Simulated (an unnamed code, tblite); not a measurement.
# The cluster V₂B₂: a ladder of methods and basis sets

Aim: run the singlet of the cluster V₂B₂ at one geometry on many levels, and compare frontier levels, spin and run time.

The runs use the unnamed code, Gaussian basis; as each input shows.

The runs, in order: GFN1-xTB, GFN2-xTB, PBE-D4/def2-TZVP, r2SCAN-D4/def2-TZVP, ωB97M-V/def2-TZVP, PBE-QIDH/def2-TZVP, BHLYP-D4/def2-TZVP, HF/def2-TZVP, revPBE-D4/def2-TZVP, PBE-D4/def2-SVP, PBE0-D4/def2-SVP, HF/STO-3G, HF/6-31G, B3LYP-D4/6-31G, PBE0-D4/def2-TZVPD, PBE-D4/def2-TZVPD, r2SCAN-D4/def2-TZVPD, CCSD(T)/def2-TZVPP, MP2/def2-TZVP, RPA/def2-TZVP.

## Step 1: The geometry

The singlet was relaxed beforehand with r2SCAN-D4/def2-SVP. At that level it is the lowest of the isomers that a small search found.

4 atoms, charge 0, spin multiplicity 1.

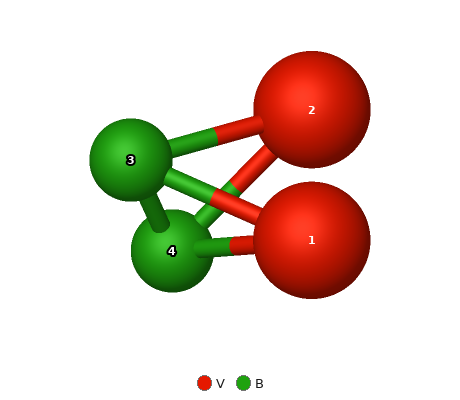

The structure; vanadium red, boron green; atoms are numbered from 1 in the order of the file.

No spin-orbit coupling is included.

PBE0-D4/def2-TZVP was run before; its log isn't repeated, and its numbers join the tables.

## Step 2: GFN1-xTB

Tight binding, by tblite at 300 K electronic temperature and without a spin-polarisation term:

```python
tblite.interface.Calculator('GFN1-xTB', numbers, positions, charge=0, uhf=0).singlepoint()
```

Energy -145.0360 eV, HOMO -9.69 eV, LUMO -9.58 eV.

## Step 3: GFN2-xTB

Tight binding, by tblite at 300 K electronic temperature and without a spin-polarisation term:

```python
tblite.interface.Calculator('GFN2-xTB', numbers, positions, charge=0, uhf=0).singlepoint()
```

Energy -160.7140 eV, HOMO -6.30 eV, LUMO -5.95 eV.

## Step 4: PBE-D4/def2-TZVP

start.molden holds the orbitals of an earlier run on this state, given as this run's starting guess.

in.yaml

```yaml
crystal:
  periodic: [false, false, false]
  atoms:
    - {symbol: V, position_ang: [-0.909173, 0.060500, -0.869765]}
    - {symbol: V, position_ang: [-0.635477, -0.870923, 0.651323]}
    - {symbol: B, position_ang: [0.423836, 0.960763, 0.512371]}
    - {symbol: B, position_ang: [1.120814, -0.150340, -0.293929]}
basis:
  gaussian: {orbitals: def2-TZVP, initial_orbitals: start.molden}
hamiltonian: {xc: pbe, dispersion: d4}
scf: {omitted_lower_state_checks: [starts]}
output: {orbitals: {seedname: orbitals}}
```

The run is started by

```bash
$ dft run in.yaml --threads 4 --pin off --events-out ev --progress --plain --max-ram 3916MiB
```

Output:

```text
Functional definition: PBE
  name "PBE"
  cite "Perdew, Burke & Ernzerhof, Phys. Rev. Lett. 77, 3865 (1996) doi:10.1103/PhysRevLett.77.3865"
  parent pbe
  parameter kappa = 0.804
  parameter beta = 0.06672455060314922
  exchange = pbe_x(kappa = kappa, mu = beta*pi^2/3)
  correlation = pbe_c(beta = beta)
these checks for a lower state are left out or cut short: starts
1206 factors; their error is unknown
mean field evaluation 1: about -52708.9942 eV, gradient 1.0e1 eV
mean field evaluation 2: about -52709.1744 eV, gradient 2.8e-1 eV
mean field evaluation 4: about -52709.1693 eV, gradient 7.8e-2 eV
mean field -52709.16934359 eV, -1937.0262458187 hartree, gradient 3.2e-5 eV, S^2 0.000000; 0 other end points of the search recorded, 0 dependent functions left out
reference -52709.16937924 eV, -1937.0262471289 hartree; 28, 28 occupied and 124, 124 virtual orbitals, 1206 factors
Total energy: -52709.29163401 eV, -1937.0307399090 hartree
Checks for a lower state left out: starts
```

It took 0.65 s on 4 threads of AMD EPYC 9R45, shared host.

HOMO -4.47 eV, LUMO -3.85 eV.

## Step 5: r2SCAN-D4/def2-TZVP

in.yaml: that of step 4 with these lines changed.

```diff
@@ -9,3 +9,3 @@
   gaussian: {orbitals: def2-TZVP, initial_orbitals: start.molden}
-hamiltonian: {xc: pbe, dispersion: d4}
+hamiltonian: {xc: r2scan, dispersion: d4}
 scf: {omitted_lower_state_checks: [starts]}
```

Same command.

Output:

```text
Functional definition: r2SCAN
  name "r2SCAN"
  cite "Furness, Kaplan, Ning, Perdew & Sun, J. Phys. Chem. Lett. 11, 8208 (2020) doi:10.1021/acs.jpclett.0c02405"
  cite "Furness, Kaplan, Ning, Perdew & Sun, J. Phys. Chem. Lett. 11, 9248 (2020) doi:10.1021/acs.jpclett.0c03077"
  parent r2scan
  parameter k0 = 0.174
  parameter k1 = 0.065
  parameter a1 = 4.9479
  exchange = r2scan_x(k0 = k0, k1 = k1, a1 = a1)
  correlation = r2scan_c
these checks for a lower state are left out or cut short: starts
1206 factors; their error is unknown
mean field evaluation 1: about -52719.7157 eV, gradient 6.7e0 eV
mean field evaluation 2: about -52719.7978 eV, gradient 1.2e-1 eV
mean field evaluation 4: about -52719.7972 eV, gradient 6.7e-4 eV
mean field -52719.79718823 eV, -1937.4168119054 hartree, gradient 1.1e-5 eV, S^2 0.000000; 0 other end points of the search recorded, 0 dependent functions left out
reference -52719.79719976 eV, -1937.4168123292 hartree; 28, 28 occupied and 124, 124 virtual orbitals, 1206 factors
Total energy: -52719.81907951 eV, -1937.4176163951 hartree
Checks for a lower state left out: starts
```

It took 1.4 s on 4 threads of AMD EPYC 9R45, shared host.

From the report: HOMO -4.58 eV, LUMO -3.69 eV.

## Step 6: ωB97M-V/def2-TZVP

in.yaml: that of step 5 with these lines changed.

```diff
@@ -9,3 +9,3 @@
   gaussian: {orbitals: def2-TZVP, initial_orbitals: start.molden}
-hamiltonian: {xc: r2scan, dispersion: d4}
+hamiltonian: {xc: {name: wB97M-V}}
 scf: {omitted_lower_state_checks: [starts]}
```

Same command.

Output, cut to the lines that bear on the results:

```text
Functional definition: wB97M-V
  name "wB97M-V"
  cite "Mardirossian & Head-Gordon, J. Chem. Phys. 144, 214110 (2016) doi:10.1063/1.4952647"
  cite "Becke, J. Chem. Phys. 107, 8554 (1997) doi:10.1063/1.475007"
  cite "Vydrov & Van Voorhis, J. Chem. Phys. 133, 244103 (2010) doi:10.1063/1.3521275"
  # Of w^i u^j: cxij and so on, Table III.
[...]
  gx(w, u) = 1 - cx + cx01*u + cx10*w
  gss(w, u) = css00 + css04*u^4 + css10*w + css20*w^2 + css43*w^4*u^3
  gos(w, u) = cos00 + cos10*w + (cos20 + cos21*u)*w^2 + (cos60 + cos61*u)*w^6
[...]
      + integral(e_c_pw_mod_opposite_spin*gos(b97_w_opposite, b97_u_opposite)) + vv10(b, c)
[...]
1244 factors; their error is unknown
242 factors; integrals over basis functions are off by at most 7.9e-6 eV
[...]
mean field -52715.77873302 eV, -1937.2691364002 hartree, gradient 2.7e-5 eV, S^2 0.000000; 0 other end points of the search recorded, 0 dependent functions left out
reference -52715.77877645 eV, -1937.2691379964 hartree; 28, 28 occupied and 124, 124 virtual orbitals, 1244 factors
Total energy: -52715.77877645 eV, -1937.2691379964 hartree
Checks for a lower state left out: starts
```

Wall time 9.5 s (4 threads of AMD EPYC 9R45, shared host); peak memory 0.67 GiB.

Report: HOMO -7.25 eV, LUMO -0.55 eV.

## Step 7: PBE-QIDH/def2-TZVP

in.yaml: that of step 6 with these lines changed.

```diff
@@ -9,4 +9,3 @@
   gaussian: {orbitals: def2-TZVP, initial_orbitals: start.molden}
-hamiltonian: {xc: {name: wB97M-V}}
+hamiltonian: {xc: {name: PBE-QIDH}}
 scf: {omitted_lower_state_checks: [starts]}
-output: {orbitals: {seedname: orbitals}}
```

Launched as before.

Output, cut to the lines that bear on the results:

```text
Functional definition: PBE-QIDH
  name "PBE-QIDH"
  cite "Brémond, Sancho-García, Pérez-Jiménez & Adamo, J. Chem. Phys. 141, 031101 (2014) doi:10.1063/1.4890314"
  cite "Perdew, Burke & Ernzerhof, Phys. Rev. Lett. 77, 3865 (1996) doi:10.1103/PhysRevLett.77.3865"
[...]
1176 factors; integrals over basis functions are off by at most 7.7e-4 eV
[...]
mean field -52684.65828173 eV, -1936.1254809097 hartree, gradient 2.2e-10 eV, S^2 0.000000; 0 other end points of the search recorded, 0 dependent functions left out; unrestricted orbitals would lower it
12 core orbitals not correlated: weight in the atoms' cores, before any rotation towards them, 1.000 or more for the frozen orbitals, at most 0.000 for the correlated occupied ones
reference -52684.65829285 eV, -1936.1254813181 hartree; 16, 16 occupied and 124, 124 virtual orbitals, 1176 factors
second order -49.11814222 eV of doubles, -0.00000000 eV of singles
Total energy: -52701.03100692 eV, -1936.7271674625 hartree
Checks for a lower state left out: starts
```

Run time: 17 s. Hardware: 4 threads of AMD EPYC 9R45, shared host.

 Doubts: restricted state is unstable towards broken spin symmetry.

## Step 8: BHLYP-D4/def2-TZVP

in.yaml: that of step 7 with these lines changed.

```diff
@@ -9,3 +9,4 @@
   gaussian: {orbitals: def2-TZVP, initial_orbitals: start.molden}
-hamiltonian: {xc: {name: PBE-QIDH}}
+hamiltonian: {xc: {name: BHLYP}, dispersion: d4}
 scf: {omitted_lower_state_checks: [starts]}
+output: {orbitals: {seedname: orbitals}}
```

The command is unchanged.

Output:

```text
Functional definition: BHLYP
  name "BHLYP"
  cite "Becke, J. Chem. Phys. 98, 1372 (1993) doi:10.1063/1.464304"
  cite "Becke, Phys. Rev. A 38, 3098 (1988) doi:10.1103/PhysRevA.38.3098"
  cite "Lee, Yang & Parr, Phys. Rev. B 37, 785 (1988) doi:10.1103/PhysRevB.37.785"
  parameter a = 0.5
  exchange = (1 - a)*b88_x + a*exact_x
  correlation = lyp_c
these checks for a lower state are left out or cut short: starts
1490 factors; their error is unknown
mean field evaluation 1: about -52714.4389 eV, gradient 8.9e0 eV
mean field evaluation 2: about -52714.5670 eV, gradient 2.8e-1 eV
mean field evaluation 4: about -52714.8606 eV, gradient 1.7e-1 eV
mean field evaluation 8: about -52714.8607 eV, gradient 8.1e-4 eV
mean field evaluation 16: about -52714.8607 eV, gradient 1.3e-5 eV
mean field -52714.86067771 eV, -1937.2353984900 hartree, gradient 1.3e-5 eV, S^2 0.000000; 0 other end points of the search recorded, 0 dependent functions left out
reference -52714.86081246 eV, -1937.2354034419 hartree; 28, 28 occupied and 124, 124 virtual orbitals, 1490 factors
Total energy: -52715.07549846 eV, -1937.2432930070 hartree
Checks for a lower state left out: starts
```

It took 2.7 s on 4 threads of AMD EPYC 9R45, shared host; peak memory 0.56 GiB.

Report: HOMO -6.10 eV, LUMO -1.44 eV.

## Step 9: HF/def2-TZVP

in.yaml: that of step 8 with these lines changed.

```diff
@@ -9,3 +9,3 @@
   gaussian: {orbitals: def2-TZVP, initial_orbitals: start.molden}
-hamiltonian: {xc: {name: BHLYP}, dispersion: d4}
+hamiltonian: {xc: hf}
 scf: {omitted_lower_state_checks: [starts]}
```

The command is unchanged.

Output:

```text
Functional definition: HF
  name "HF"
  cite "Fock, Z. Phys. 61, 126 (1930) doi:10.1007/BF01340294"
  parent pbe
  exchange = exact_x
  correlation = 0
these checks for a lower state are left out or cut short: starts
1668 factors; their error is unknown
mean field evaluation 1: about -52640.0357 eV, gradient 3.0e1 eV
mean field evaluation 2: about -52641.4402 eV, gradient 2.0e0 eV
mean field evaluation 4: about -52642.3575 eV, gradient 4.8e0 eV
mean field evaluation 8: about -52642.6332 eV, gradient 4.1e0 eV
mean field evaluation 16: about -52643.3721 eV, gradient 5.3e-3 eV
mean field -52643.37212899 eV, -1934.6082427810 hartree, gradient 5.9e-6 eV, S^2 0.000000; 0 other end points of the search recorded, 0 dependent functions left out
reference -52643.37212899 eV, -1934.6082427810 hartree; 28, 28 occupied and 124, 124 virtual orbitals, 1668 factors
Total energy: -52643.37212899 eV, -1934.6082427810 hartree
Checks for a lower state left out: starts
```

Wall time 2.1 s (4 threads of AMD EPYC 9R45, shared host).

Report: HOMO -7.26 eV, LUMO 0.29 eV.

## Step 10: revPBE-D4/def2-TZVP

in.yaml: that of step 9 with these lines changed.

```diff
@@ -9,3 +9,3 @@
   gaussian: {orbitals: def2-TZVP, initial_orbitals: start.molden}
-hamiltonian: {xc: hf}
+hamiltonian: {xc: {name: revPBE}, dispersion: d4}
 scf: {omitted_lower_state_checks: [starts]}
```

The command is unchanged.

Output:

```text
Functional definition: revPBE
  name "revPBE"
  cite "Zhang & Yang, Phys. Rev. Lett. 80, 890 (1998) doi:10.1103/PhysRevLett.80.890"
  cite "Perdew, Burke & Ernzerhof, Phys. Rev. Lett. 77, 3865 (1996) doi:10.1103/PhysRevLett.77.3865"
  parameter kappa = 1.245
  parameter beta = 0.06672455060314922
  exchange = pbe_x(kappa = kappa, mu = beta*pi^2/3)
  correlation = pbe_c(beta = beta)
these checks for a lower state are left out or cut short: starts
1206 factors; their error is unknown
mean field evaluation 1: about -52717.5708 eV, gradient 9.6e0 eV
mean field evaluation 2: about -52717.7273 eV, gradient 2.5e-1 eV
mean field evaluation 4: about -52717.7220 eV, gradient 7.8e-2 eV
mean field -52717.72204515 eV, -1937.3405518038 hartree, gradient 2.1e-5 eV, S^2 0.000000; 0 other end points of the search recorded, 0 dependent functions left out
reference -52717.72208947 eV, -1937.3405534328 hartree; 28, 28 occupied and 124, 124 virtual orbitals, 1206 factors
Total energy: -52717.99933087 eV, -1937.3507418660 hartree
Checks for a lower state left out: starts
```

Wall time 0.65 s (4 threads of AMD EPYC 9R45, shared host).

HOMO -4.40 eV, LUMO -3.75 eV.

## Step 11: PBE-D4/def2-SVP

in.yaml: that of step 10 with these lines changed.

```diff
@@ -8,4 +8,4 @@
 basis:
-  gaussian: {orbitals: def2-TZVP, initial_orbitals: start.molden}
-hamiltonian: {xc: {name: revPBE}, dispersion: d4}
+  gaussian: {orbitals: def2-SVP, initial_orbitals: start.molden}
+hamiltonian: {xc: pbe, dispersion: d4}
 scf: {omitted_lower_state_checks: [starts]}
```

Launched as before.

Output:

```text
Functional definition: PBE
  name "PBE"
  cite "Perdew, Burke & Ernzerhof, Phys. Rev. Lett. 77, 3865 (1996) doi:10.1103/PhysRevLett.77.3865"
  parent pbe
  parameter kappa = 0.804
  parameter beta = 0.06672455060314922
  exchange = pbe_x(kappa = kappa, mu = beta*pi^2/3)
  correlation = pbe_c(beta = beta)
these checks for a lower state are left out or cut short: starts
1072 factors; their error is unknown
mean field evaluation 1: about -52700.5614 eV, gradient 9.6e0 eV
mean field evaluation 2: about -52700.8612 eV, gradient 3.8e-1 eV
mean field evaluation 4: about -52700.8327 eV, gradient 1.6e-1 eV
mean field -52700.83272903 eV, -1936.7198808844 hartree, gradient 7.2e-5 eV, S^2 0.000000; 0 other end points of the search recorded, 0 dependent functions left out
reference -52700.83277368 eV, -1936.7198825254 hartree; 28, 28 occupied and 62, 62 virtual orbitals, 1072 factors
Total energy: -52700.95502845 eV, -1936.7243753054 hartree
Checks for a lower state left out: starts
```

It took 0.4 s on 4 threads of AMD EPYC 9R45, shared host.

Report: HOMO -4.25 eV, LUMO -3.58 eV.

## Step 12: PBE0-D4/def2-SVP

in.yaml: that of step 11 with these lines changed.

```diff
@@ -9,3 +9,3 @@
   gaussian: {orbitals: def2-SVP, initial_orbitals: start.molden}
-hamiltonian: {xc: pbe, dispersion: d4}
+hamiltonian: {xc: pbe0, dispersion: d4}
 scf: {omitted_lower_state_checks: [starts]}
```

Same command.

Output:

```text
Functional definition: PBE0
  name "PBE0"
  cite "Adamo & Barone, J. Chem. Phys. 110, 6158 (1999) doi:10.1063/1.478522"
  cite "Perdew, Burke & Ernzerhof, Phys. Rev. Lett. 77, 3865 (1996) doi:10.1103/PhysRevLett.77.3865"
  parent pbe
  parameter a = 0.25
  parameter kappa = 0.804
  parameter beta = 0.06672455060314922
  exchange = (1 - a)*pbe_x(kappa = kappa, mu = beta*pi^2/3) + a*exact_x
  correlation = pbe_c(beta = beta)
these checks for a lower state are left out or cut short: starts
989 factors; integrals over basis functions are off by at most 7.8e-4 eV
mean field evaluation 1: about -52698.9506 eV, gradient 5.8e0 eV
mean field evaluation 2: about -52699.0506 eV, gradient 1.1e-1 eV
mean field evaluation 4: about -52699.1668 eV, gradient 1.3e-3 eV
mean field -52699.16675924 eV, -1936.6586576240 hartree, gradient 2.4e-5 eV, S^2 0.000000; 0 other end points of the search recorded, 0 dependent functions left out
reference -52699.16679290 eV, -1936.6586588609 hartree; 28, 28 occupied and 62, 62 virtual orbitals, 989 factors
Total energy: -52699.26888514 eV, -1936.6624106814 hartree
Checks for a lower state left out: starts
```

Run time: 0.65 s. Hardware: 4 threads of AMD EPYC 9R45, shared host.

Report: HOMO -5.16 eV, LUMO -2.40 eV.

## Step 13: HF/STO-3G

in.yaml: that of step 12 with these lines changed.

```diff
@@ -8,4 +8,4 @@
 basis:
-  gaussian: {orbitals: def2-SVP, initial_orbitals: start.molden}
-hamiltonian: {xc: pbe0, dispersion: d4}
+  gaussian: {orbitals: STO-3G}
+hamiltonian: {xc: hf}
 scf: {omitted_lower_state_checks: [starts]}
```

Launched as before.

Output:

```text
Functional definition: HF
  name "HF"
  cite "Fock, Z. Phys. 61, 126 (1930) doi:10.1007/BF01340294"
  parent pbe
  exchange = exact_x
  correlation = 0
these checks for a lower state are left out or cut short: starts
635 factors; integrals over basis functions are off by at most 3.6e-4 eV
mean field evaluation 1: about -52080.9221 eV, gradient 5.7e1 eV
mean field evaluation 2: about -52081.1109 eV, gradient 5.7e1 eV
mean field evaluation 4: about -52092.4347 eV, gradient 5.8e0 eV
mean field evaluation 8: about -52093.0158 eV, gradient 8.1e-1 eV
mean field evaluation 16: about -52093.0553 eV, gradient 4.2e-2 eV
mean field evaluation 32: about -52093.1332 eV, gradient 2.0e-2 eV
mean field -52093.13328378 eV, -1914.3873381851 hartree, gradient 5.9e-6 eV, S^2 0.000000; 0 other end points of the search recorded, 0 dependent functions left out
reference -52093.13328378 eV, -1914.3873381851 hartree; 28, 28 occupied and 18, 18 virtual orbitals, 635 factors
Total energy: -52093.13328378 eV, -1914.3873381851 hartree
Checks for a lower state left out: starts
```

It took 0.25 s on 4 threads of AMD EPYC 9R45, shared host.

From the report: HOMO -2.11 eV, LUMO 4.80 eV.

## Step 14: HF/6-31G

in.yaml: that of step 13 with these lines changed.

```diff
@@ -8,3 +8,3 @@
 basis:
-  gaussian: {orbitals: STO-3G}
+  gaussian: {orbitals: 6-31G}
 hamiltonian: {xc: hf}
```

Launched as before.

Output:

```text
Functional definition: HF
  name "HF"
  cite "Fock, Z. Phys. 61, 126 (1930) doi:10.1007/BF01340294"
  parent pbe
  exchange = exact_x
  correlation = 0
these checks for a lower state are left out or cut short: starts
1050 factors; integrals over basis functions are off by at most 4.9e-4 eV
mean field evaluation 1: about -52633.8575 eV, gradient 1.8e1 eV
mean field evaluation 2: about -52633.8689 eV, gradient 1.8e1 eV
mean field evaluation 4: about -52635.2334 eV, gradient 4.2e0 eV
mean field evaluation 8: about -52635.4134 eV, gradient 5.4e-1 eV
mean field evaluation 16: about -52635.4319 eV, gradient 5.9e-2 eV
mean field evaluation 32: about -52636.8068 eV, gradient 1.3e-5 eV
mean field -52636.80675453 eV, -1934.3669697199 hartree, gradient 9.2e-6 eV, S^2 0.000000; 0 other end points of the search recorded, 0 dependent functions left out
reference -52636.80675453 eV, -1934.3669697199 hartree; 28, 28 occupied and 48, 48 virtual orbitals, 1050 factors
Total energy: -52636.80675453 eV, -1934.3669697199 hartree
Checks for a lower state left out: starts
```

Run time: 0.7 s. Hardware: 4 threads of AMD EPYC 9R45, shared host.

From the report: HOMO -6.93 eV, LUMO 0.26 eV.

## Step 15: B3LYP-D4/6-31G

in.yaml: that of step 14 with these lines changed.

```diff
@@ -9,3 +9,3 @@
   gaussian: {orbitals: 6-31G}
-hamiltonian: {xc: hf}
+hamiltonian: {xc: {name: B3LYP}, dispersion: d4}
 scf: {omitted_lower_state_checks: [starts]}
```

Launched as before.

Output, cut to the lines that bear on the results:

```text
Functional definition: B3LYP
  name "B3LYP"
  cite "Stephens, Devlin, Chabalowski & Frisch, J. Phys. Chem. 98, 11623 (1994) doi:10.1021/j100096a001"
  cite "Becke, Phys. Rev. A 38, 3098 (1988) doi:10.1103/PhysRevA.38.3098"
  cite "Lee, Yang & Parr, Phys. Rev. B 37, 785 (1988) doi:10.1103/PhysRevB.37.785"
  cite "Vosko, Wilk & Nusair, Can. J. Phys. 58, 1200 (1980) doi:10.1139/p80-159"
[...]
1050 factors; integrals over basis functions are off by at most 4.9e-4 eV
[...]
mean field -52716.10301167 eV, -1937.2810534209 hartree, gradient 7.6e-5 eV, S^2 0.000000; 0 other end points of the search recorded, 0 dependent functions left out
reference -52716.10320808 eV, -1937.2810606387 hartree; 28, 28 occupied and 48, 48 virtual orbitals, 1050 factors
Total energy: -52716.30887342 eV, -1937.2886187008 hartree
Checks for a lower state left out: starts
```

Wall time 0.55 s (4 threads of AMD EPYC 9R45, shared host).

Report: HOMO -4.99 eV, LUMO -2.80 eV.

## Step 16: PBE0-D4/def2-TZVPD

in.yaml: that of step 15 with these lines changed.

```diff
@@ -8,4 +8,4 @@
 basis:
-  gaussian: {orbitals: 6-31G}
-hamiltonian: {xc: {name: B3LYP}, dispersion: d4}
+  gaussian: {orbitals: def2-TZVPD, initial_orbitals: start.molden}
+hamiltonian: {xc: pbe0, dispersion: d4}
 scf: {omitted_lower_state_checks: [starts]}
```

The command is unchanged.

Output:

```text
Functional definition: PBE0
  name "PBE0"
  cite "Adamo & Barone, J. Chem. Phys. 110, 6158 (1999) doi:10.1063/1.478522"
  cite "Perdew, Burke & Ernzerhof, Phys. Rev. Lett. 77, 3865 (1996) doi:10.1103/PhysRevLett.77.3865"
  parent pbe
  parameter a = 0.25
  parameter kappa = 0.804
  parameter beta = 0.06672455060314922
  exchange = (1 - a)*pbe_x(kappa = kappa, mu = beta*pi^2/3) + a*exact_x
  correlation = pbe_c(beta = beta)
these checks for a lower state are left out or cut short: starts
1344 factors; their error is unknown
mean field evaluation 1: about -52707.2052 eV, gradient 4.9e0 eV
mean field evaluation 2: about -52707.2192 eV, gradient 3.7e-2 eV
mean field evaluation 4: about -52707.4637 eV, gradient 8.5e-5 eV
mean field -52707.46371780 eV, -1936.9635652270 hartree, gradient 8.7e-6 eV, S^2 0.000000; 0 other end points of the search recorded, 0 dependent functions left out
reference -52707.46374850 eV, -1936.9635663553 hartree; 28, 28 occupied and 142, 142 virtual orbitals, 1344 factors
Total energy: -52707.56584074 eV, -1936.9673181759 hartree
Checks for a lower state left out: starts
```

Run time: 1.1 s. Hardware: 4 threads of AMD EPYC 9R45, shared host.

Report: HOMO -5.36 eV, LUMO -2.71 eV.

## Step 17: PBE-D4/def2-TZVPD

in.yaml: that of step 16 with these lines changed.

```diff
@@ -9,3 +9,3 @@
   gaussian: {orbitals: def2-TZVPD, initial_orbitals: start.molden}
-hamiltonian: {xc: pbe0, dispersion: d4}
+hamiltonian: {xc: pbe, dispersion: d4}
 scf: {omitted_lower_state_checks: [starts]}
```

The command is unchanged.

Output:

```text
Functional definition: PBE
  name "PBE"
  cite "Perdew, Burke & Ernzerhof, Phys. Rev. Lett. 77, 3865 (1996) doi:10.1103/PhysRevLett.77.3865"
  parent pbe
  parameter kappa = 0.804
  parameter beta = 0.06672455060314922
  exchange = pbe_x(kappa = kappa, mu = beta*pi^2/3)
  correlation = pbe_c(beta = beta)
these checks for a lower state are left out or cut short: starts
1236 factors; their error is unknown
mean field evaluation 1: about -52708.9996 eV, gradient 1.2e1 eV
mean field evaluation 2: about -52709.1960 eV, gradient 3.3e-1 eV
mean field evaluation 4: about -52709.1859 eV, gradient 5.6e-2 eV
mean field -52709.18593954 eV, -1937.0268557088 hartree, gradient 2.9e-5 eV, S^2 0.000000; 0 other end points of the search recorded, 0 dependent functions left out
reference -52709.18598024 eV, -1937.0268572044 hartree; 28, 28 occupied and 142, 142 virtual orbitals, 1236 factors
Total energy: -52709.30823501 eV, -1937.0313499844 hartree
Checks for a lower state left out: starts
```

Run time: 0.85 s. Hardware: 4 threads of AMD EPYC 9R45, shared host.

Report: HOMO -4.48 eV, LUMO -3.87 eV.

(Continued in part 2 of 2.)
